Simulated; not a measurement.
**From response functions to U, by hand: Sr2NiWO6**

Given the printed responses of Sr2NiWO6, obtain U by hand and check it against the program.

Method: LDA, U by linear response; plane waves, U on orthogonalised atomic orbitals unless named otherwise, collinear spin, no spin–orbit coupling.

**1. The structure**

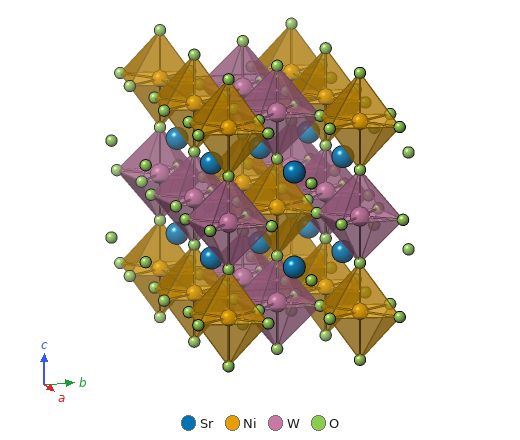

The cell as given, slightly off an axis (strontium blue, nickel orange, tungsten pink, oxygen green). 2×1×1 cells are drawn. This picture shows the conventional cell, with its axes. Some periodic images of atoms are drawn too.

As a file:

```cif
data_structure
_symmetry_space_group_name_H-M 'P 1'
_symmetry_Int_Tables_number 1
_cell_length_a 5.5763
_cell_length_b 5.5763
_cell_length_c 5.5763
_cell_angle_alpha 120.228
_cell_angle_beta 120.228
_cell_angle_gamma 89.606
_cell_volume 122.18
loop_
_atom_site_label
_atom_site_type_symbol
_atom_site_fract_x
_atom_site_fract_y
_atom_site_fract_z
_atom_site_occupancy
Sr1 Sr 0.75000 0.25000 0.50000 1
Sr2 Sr 0.25000 0.75000 0.50000 1
Ni3 Ni 0.00000 0.00000 0.00000 1
W4 W 0.50000 0.50000 0.00000 1
O5 O 0.22700 0.28900 0.51600 1
O6 O 0.28900 0.77300 0.06200 1
O7 O 0.77300 0.71100 0.48400 1
O8 O 0.71100 0.22700 0.93800 1
O9 O 0.25500 0.25500 0.00000 1
O10 O 0.74500 0.74500 0.00000 1
```

**2. The response run**

Input file input.yaml:

```yaml
crystal:
  lattice:
    - [-2.77855, 2.77855, 3.95655]
    - [2.77855, -2.77855, 3.95655]
    - [2.77855, 2.77855, -3.95655]
  atoms:
    - { symbol: Sr, position: [0.75, 0.25, 0.5] }
    - { symbol: Sr, position: [0.25, 0.75, 0.5] }
    - { symbol: Ni, position: [0.0, 0.0, 0.0], spin: 1.9 }
    - { symbol: W, position: [0.5, 0.5, 0.0] }
    - { symbol: O, position: [0.227, 0.289, 0.516] }
    - { symbol: O, position: [0.289, 0.773, 0.062] }
    - { symbol: O, position: [0.773, 0.711, 0.484] }
    - { symbol: O, position: [0.711, 0.227, 0.938] }
    - { symbol: O, position: [0.255, 0.255, 0.0] }
    - { symbol: O, position: [0.745, 0.745, 0.0] }
magnetization:
  spin_polarized: true
kpoints:
  mp_grid: { grid: [6, 6, 6] }
hamiltonian:
  xc: lda
  hubbard:
    sites: [{ species: Ni, l: d, u_eff: linear-response }]
    projectors: ortho-atomic
    lr: { qmesh: [2, 2, 2] }
scf:
  occupations: { method: fermi_dirac, width: 0.05 }
output:
  eigenvalues: true
```

Launch:

```sh
dft run input.yaml --threads 8 --pin off --max-ram 14336MiB --backend cpu --events-out ev --progress --plain --runs-dir out
```

Numbers of over 12 decimals in the logs are rounded to 6 here.

Output:

```text
Engine: dft, aarch64-unknown-linux-gnu
Pseudopotentials: kind: paw
Pseudopotential: Sr, paw, valence charge 10, recommended cutoff 420 eV (normal), Sr.paw
Pseudopotential: Ni, paw, valence charge 18, recommended cutoff 420 eV (normal), Ni.paw
Pseudopotential: W, paw, valence charge 14, recommended cutoff 420 eV (normal), W.paw
[...]
k-point 0 ↑: bands = [... 40 lower, 9.2702, 9.2702, 9.5394, 9.7449, 9.7449, 13.0383, 13.0383, 13.1834, ... 7 higher]
  k-point 1 ↑: bands = [... 40 lower, 9.1348, 9.3749, 9.5014, 9.5207, 9.7393, 12.9885, 13.2031, 13.3244, ... 7 higher]
  k-point 2 ↑: bands = [... 40 lower, 8.7943, 9.1167, 9.2060, 9.4891, 9.7185, 12.9046, 13.5851, 13.6292, ... 7 higher]
  k-point 35 ↓: bands = [... 40 lower, 9.3170, 9.3170, 9.6472, 12.8148, 13.7940, 13.8470, 13.8470, 13.9041, ... 7 higher]
Occupation matrices written to <dir>
[key lines of the parts left out:]
SCF converged after 19 iterations
Magnetization: 2.0000 μB (45.0000 up, 43.0000 down)
Free energy (F): -26130.759964 eV
Fermi energy:    11.486081 eV
```

Run time: 3.2 min. Hardware: 8 threads of Arm Neoverse V1, shared host; peak memory 2.7 GiB; 25 min of CPU time.

The cell holds one Ni shell, so at each wavevector the bare response χ₀ and the screened one χ are single numbers (electrons per eV of shift):

| q (fractions) | weight | χ₀ | χ |
| --- | --- | --- | --- |
| 0 0 0 | 0.125 | -0.2072 | -0.08463 |
| 0 0 -0.5 | 0.25 | -0.2352 | -0.08728 |
| 0 -0.5 0 | 0.5 | -0.229 | -0.08576 |
| -0.5 -0.5 -0.5 | 0.125 | -0.2233 | -0.08581 |

**3. U from the wavevectors**

In the supercell that the mesh stands for, the matrices χ₀ and χ are diagonal in q. The on-site element of χ₀⁻¹ − χ⁻¹ is then the weighted mean of 1/χ₀(q) − 1/χ(q):

| q | 1/χ₀ | 1/χ | difference (eV) | × weight |
| --- | --- | --- | --- | --- |
| 0 0 0 | -4.826 | -11.816 | 6.990 | 0.874 |
| 0 0 -0.5 | -4.252 | -11.457 | 7.206 | 1.801 |
| 0 -0.5 0 | -4.367 | -11.660 | 7.294 | 3.647 |
| -0.5 -0.5 -0.5 | -4.478 | -11.654 | 7.175 | 0.897 |

The sum is U = 7.22 eV.

**4. Results**

* U by hand: 7.22 eV
* the program's plain matrix element: 7.22 eV
* the U that it reports: 7.22 eV

**Reading.** The hand sum gives 7.22 eV against the program's plain element of 7.22 eV. The point q = 0 alone, where all images are shifted together, would give 6.99 eV. Inverting the averaged responses instead, 1/⟨χ₀⟩ − 1/⟨χ⟩ = 7.22 eV, leaves out how a shift on one site moves its neighbours. U belongs to the state on which the response was measured and to the projectors (ortho-atomic); the state printed in the log is the closing SCF at the computed U.

[Logs and program files are shortened in this print: banners, set-up blocks, solver, clock and traceback lines can be left out without a mark of their own.]

[Logs are printed without paths, hosts, clocks, repeated set-up lines and the standing remarks that a program may print on its own settings, such as how far it seeks lower states.]

[Hosts, paths, dates, database ids (printed as entryN), source tags and the programs' standing remarks are cut or masked in the printed files.]

[Where a cell is said to come from a database of computed structures, the database is the Materials Project.]
